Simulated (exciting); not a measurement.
Consider KPF6, space group R-3.

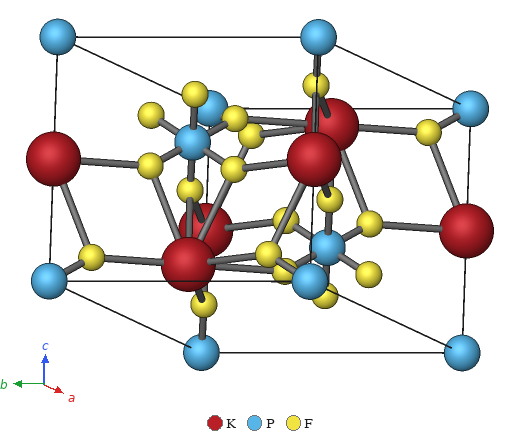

The structure (potassium red, phosphorus blue, fluorine yellow). Bonds to atoms that aren't drawn are left out. Some periodic images of atoms are drawn too.

```
K P F
1.0
     3.55926    2.05494    2.32759
    -3.55926    2.05494    2.32759
     0.00000   -4.10988    2.32759
K P F
1 1 6
Direct
  0.50000 0.50000 0.50000
  0.00000 0.00000 0.00000
  0.92281 0.21813 0.26351
  0.73649 0.07719 0.78187
  0.78187 0.73649 0.07719
  0.07719 0.78187 0.73649
  0.21813 0.26351 0.92281
  0.26351 0.92281 0.21813
```

Absorber: atom 2, with 6 F at 1.62 Å (octahedral, site symmetry -3). Method: exciting, all-electron LAPW+lo, PBEsol, exchange and screened direct term (singlet BSE), 2×2×2 shifted k points, 40 conduction bands, |G+q| up to 3 bohr⁻¹ (2.5 in the exchange term), full RPA screening with nempty = 70, Lorentzian half width 0.45 eV.

**Question.** Predict the P L₂,₃ near-edge structure at this level.

Bound core exciton? Yes on this mesh: the first bright state (over 5 % of the brightest) lies at -5.78 eV from the Kohn–Sham onset and at -6.51 eV from the lowest bare transition of its own mesh. Maxima (height): -5.7 eV (0.38), 4.3 eV (1.00) and 17.4 eV (0.28).

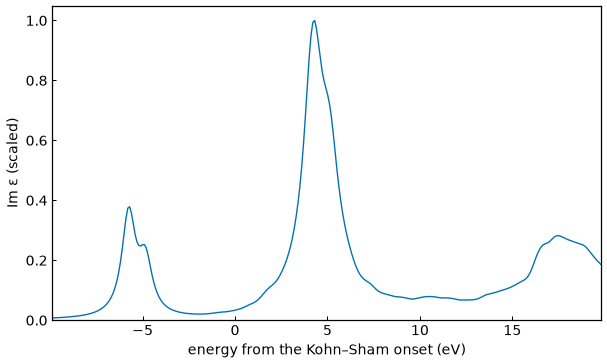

Energy from the Kohn–Sham onset, core level to the lowest empty state found on the meshes used; Im ε in relative units.

With 8 k points the binding energies are rough, and fine structure above the first lines is partly noise of the mesh. Exchange and the short-range direct term aren't converged in the kernel cutoff. The zero comes from the unshifted 3×3×3 ground-state mesh; it is exact only where the band minimum lies on that mesh. The conduction states carry no spin here, so the exchange coupling to the spinor core hole is only partly held. The structure is a Materials Project entry, computed there, and may be a hypothetical form.

Wall times in the study that this comes from, which may hold more runs than are used here (exciting, PBEsol, LAPW, KPF6, 8 atoms), all on 2 MPI ranks of Intel Xeon Platinum 8488C (Sapphire Rapids), shared host:

| run | k-mesh | empty bands | runs | wall time |
| --- | --- | --- | --- | --- |
| SCF | 3×3×3 | – | 2 | 6.1 to 8.7 min each |
| core-level BSE | 2×2×2 | 40 | 1 | 15 min |

Each time is that of one step. Some steps read the files of earlier runs, which need not all be listed here.

[Banner, clock and machine lines of the logs are left out without a mark of their own.]

[Logs are printed without paths, hosts, clocks, repeated set-up lines and the standing remarks that a program may print on its own settings, such as how far it seeks lower states.]

[Hosts, paths, dates, database ids (printed as entryN), source tags and the programs' standing remarks are cut or masked in the printed files.]
